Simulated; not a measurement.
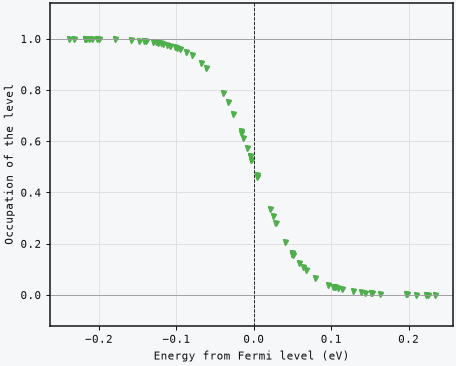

Occupations of the one-electron levels of the k mesh against their energy, from a run on HRh, space group Fm-3m (No. 225), 2 atoms in the cell, with the program.

**Name the smearing function and its width.**

Fermi-Dirac smearing with a width of 0.03 eV. The occupations stay between 0 and 1 and have long exponential tails; the slope at the Fermi level is 1/(4 × width).

Run time: the run behind this (2 atoms in its input) needed 58 s of wall time on one thread of Arm Neoverse V1. The host was shared with other jobs. The program was a development build.
